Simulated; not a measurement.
**Energy of MgO along a strain of the cell**

System: MgO (P6₃mc, 8 atoms in the cell).
Method: DFT PBEsol, scalar-relativistic, plane waves, PAW, PAW set soft_1, no spin polarisation.

The 6 runs differ only in the geometry, by a strain of the cell at fixed fractional positions. Against run 4, the strain is εzz = η. The structure derives from a Materials Project entry.

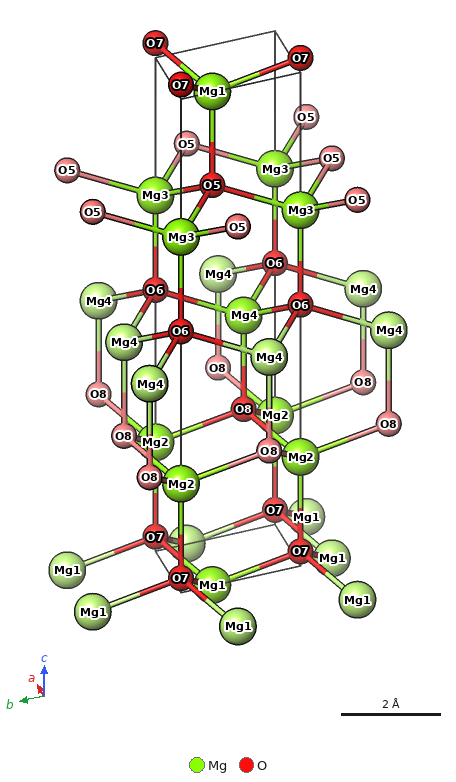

Figure 1. The structure of run 4 (ball-and-stick view of the cell of the calculation, seen at an oblique angle; neighbours outside the cell are drawn fainter; atoms are numbered from 1 in the order of the input). An atom can appear more than once, as a periodic image.

**Input of run 4**
```yaml
crystal:
  lattice:
    - [3.1469, 0.0, 0.0]
    - [-1.57345, 2.7252953432, 0.0]
    - [0.0, 0.0, 10.4160299547]
  atoms:
    - { symbol: Mg, position: [0.3333333333, 0.6666666667, 0.9695925587] }
    - { symbol: Mg, position: [0.0, 0.0, 0.2209429155] }
    - { symbol: Mg, position: [0.0, 0.0, 0.7209429155] }
    - { symbol: Mg, position: [0.6666666667, 0.3333333333, 0.4695925587] }
    - { symbol: O, position: [0.3333333333, 0.6666666667, 0.7799203897] }
    - { symbol: O, position: [0.0, 0.0, 0.5295423161] }
    - { symbol: O, position: [0.0, 0.0, 0.0295423161] }
    - { symbol: O, position: [0.6666666667, 0.3333333333, 0.2799203897] }
basis:
  ecutwfc: 520.0
kpoints:
  mp_grid: { grid: [9, 9, 4] }
hamiltonian:
  xc: pbesol
  pseudopotentials: { kind: paw, paw: { folder: soft_1 } }
scf:
  occupations: { method: gaussian, width: 0.05 }
output:
  forces: true
  stress: true
  eigenvalues: true
```

Command:
```bash
dft run input.yaml --threads 2 --pin off --max-ram 4096MiB --backend cpu --events-out ev --progress --plain --runs-dir out
```

Run 2 differs from it as follows:
```diff
-    - [0.0, 0.0, 10.4160299547]
+    - [0.0, 0.0, 9.8605]
```

**Results, with one run withheld**

| run | strain parameter η (%) | free energy per atom, from the lowest run given (meV) | pressure (GPa) | gap on the mesh (eV) |
| --- | --- | --- | --- | --- |
| 1 | −8.0005 | 100.46 | 24.82 | 4.21 |
| 2 | −5.3334 | ? | ? | ? |
| 3 | −2.6664 | 13.87 | 13.77 | 4.02 |
| 4 | 0.0000 | 0.00 | 9.66 | 3.92 |
| 5 | 2.6668 | 0.62 | 6.27 | 3.73 |
| 6 | 5.3338 | 12.86 | 3.45 | 3.52 |

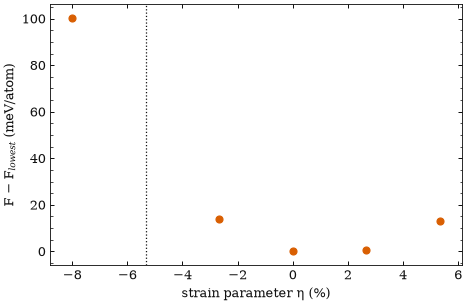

Figure 2. Free energy per atom of the runs given; the dotted line marks run 2.

Estimate the energy of run 2 from the others.

A cubic polynomial in the coordinate, fitted to the 5 runs given, misses them by at most 0.10 meV per atom. With x = η + 0.5333, it reads F = 1.4034 − 3.4001 x + 1.0918 x² − 0.0307 x³ (meV per atom). At run 2 it gives 46.28 meV per atom, and the run itself gives 45.85. The fit has its minimum at η = 1.1422 %. The gap on the mesh goes, without turning, from 4.21 eV in run 1 to 3.52 eV in run 6; run 2 has 4.12 eV. These are gaps of this functional on this mesh, which can miss the band edges; they aren't the measured gap.

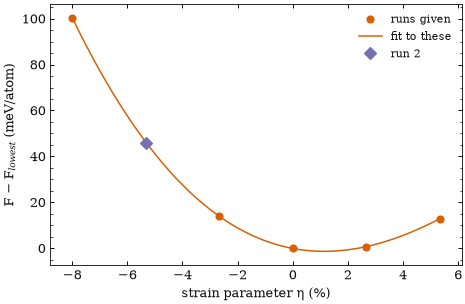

Figure 3. The fit and the withheld run.

**Output, shortened to warnings, some set-up lines, iterations and results (run 2)**
```
Warning: [file] the record states the generating functional pbe (its physics header spells it `PBE`), which answers neither for hamiltonian.xc's functional nor for the pbesol family's — results may be inconsistent (PPs are generated against a specific XC)
Warning: [file] the record states the generating functional pbe (its physics header spells it `PBE`), which answers neither for hamiltonian.xc's functional nor for the pbesol family's — results may be inconsistent (PPs are generated against a specific XC)
Basis set: ecut = 520 eV, 2239 PW (Γ), exchange–correlation on 48×48×150 points (8 copies of the dense FFT grid, shifted against one another)
Symmetry: 12 space group operations
k-points: 36 of 324 (time reversal used)
Initial density: superposition of atomic densities (chi_scale 0.1, normalization cell, long waves kept (reshape's long-wave potential 0.00 eV rms))
[...]
SCF iter   1: F=—  HF=-9902.618845 eV  |F-HF|=—  |Δ(HF+E_count)|=         —  Δρ=7.32e-2  dr2=3.89e0  ethr=3.10e-3  ⟨swp⟩=6.6  Hψ=6527  notcnv=0  defer=5
SCF iter   2: F=—  HF=-9901.936598 eV  |F-HF|=—  |Δ(HF+E_count)|=   6.82e-1  Δρ=3.83e-2  dr2=1.24e0  ethr=3.10e-3  ⟨swp⟩=2.0  Hψ=2882  notcnv=0  defer=140
SCF iter   3: F=—  HF=-9901.810675 eV  |F-HF|=—  |Δ(HF+E_count)|=   1.26e-1  Δρ=6.56e-3  dr2=4.67e-2  ethr=1.94e-3  ⟨swp⟩=3.0  Hψ=2456  notcnv=0  defer=140
SCF iter   4: F=—  HF=-9901.812941 eV  |F-HF|=—  |Δ(HF+E_count)|=   2.27e-3  Δρ=1.29e-3  dr2=9.47e-4  ethr=7.30e-5  ⟨swp⟩=3.0  Hψ=2453  notcnv=0  defer=140
SCF iter   5: F=—  HF=-9901.814175 eV  |F-HF|=—  |Δ(HF+E_count)|=   1.23e-3  Δρ=1.59e-4  dr2=1.63e-5  ethr=1.48e-6  ⟨swp⟩=2.1  Hψ=1692  notcnv=0  defer=32
SCF iter   6: F=—  HF=-9901.814188 eV  |F-HF|=—  |Δ(HF+E_count)|=   1.32e-5  Δρ=5.63e-5  dr2=1.73e-6  ethr=2.54e-8  ⟨swp⟩=2.0  Hψ=1908  notcnv=0  defer=32
SCF iter   7: F=-9901.814189 eV  HF=-9901.814189 eV  |F-HF|=2.09e-8  |Δ(HF+E_count)|=   3.92e-7  Δρ=9.55e-6  dr2=6.58e-8  ethr=1.56e-10  ⟨swp⟩=8.1  Hψ=6517  notcnv=0
SCF 1 converged in 7 iterations: F = -9901.814189 eV  dr2 = 6.58e-8
SCF converged after 7 iterations
Free energy (F): -9901.814189 eV
Harris-Foulkes:  -9901.814189 eV  (|F-HF|=2.09e-8)
Internal energy: -9901.814189 eV  (E = F + TS)
E sigma→0 (E₀):  -9901.814189 eV
Fermi energy:    7.817604 eV
--- Per-component energies (eV) ---
  E_band       = -1260.113292
  E_kinetic    = 977.062715
  E_local      = -7559.853937  (includes V_loc(G=0)·N_el)
  E_nonlocal   = 993.051023
  E_hartree    = 2586.799179
  E_xc         = -398.287120
  E_vxc        = -512.983554  (∫ρ·V_xc dr)
  E_paw        = -1782.693003  (= ΣΔE_a)
  E_vpaw       = -330.986780  (= ΣTr[D̂ρ^β])
  E_aug_tail   = 0.000631  (compensation charges beyond the density's cutoff)
  E_ewald      = -4718.270277
  E_core_change = 0.376601  (= ΣΔE_core)
  E_smearing   = -0.000000  (= −TS)
  E_closure    = 0.000000  (closes the sum)
  Σ components = -9901.814189   (vs F -9901.814189, Δ=0.00e0)
--- Forces (eV/Å), atoms counted from 1 ---
  atom   1  Mg     0.00000000     0.00000000     0.39314655
  atom   2  Mg     0.00000000     0.00000000     0.36708417
  atom   3  Mg    -0.00000000    -0.00000000     0.36708417
  atom   4  Mg     0.00000000    -0.00000000     0.39314655
  atom   5  O     -0.00000000     0.00000000    -0.41612737
  atom   6  O     -0.00000000     0.00000000    -0.34402729
  atom   7  O     -0.00000000    -0.00000000    -0.34402729
  atom   8  O     -0.00000000    -0.00000000    -0.41612737
  max |Σ_I F_I| component: 1.52e-4 eV/Å
--- Stress (GPa, compression-positive) ---
       16.709237       0.000000       0.000000
        0.000000      16.709237       0.000000
        0.000000       0.000000      22.838343
  P = ⅓ Tr σ = 18.7523 GPa (187.523 kbar)
```

Warnings of the run: the PAW datasets were made with another functional.

Timing: 6 timed runs behind this (PBEsol single point; inputs of 8 atoms) needed 12 to 13 s of wall time each (median 13 s), on 2 threads of Arm Neoverse N1. The hosts were shared with other jobs. The program was a development build.
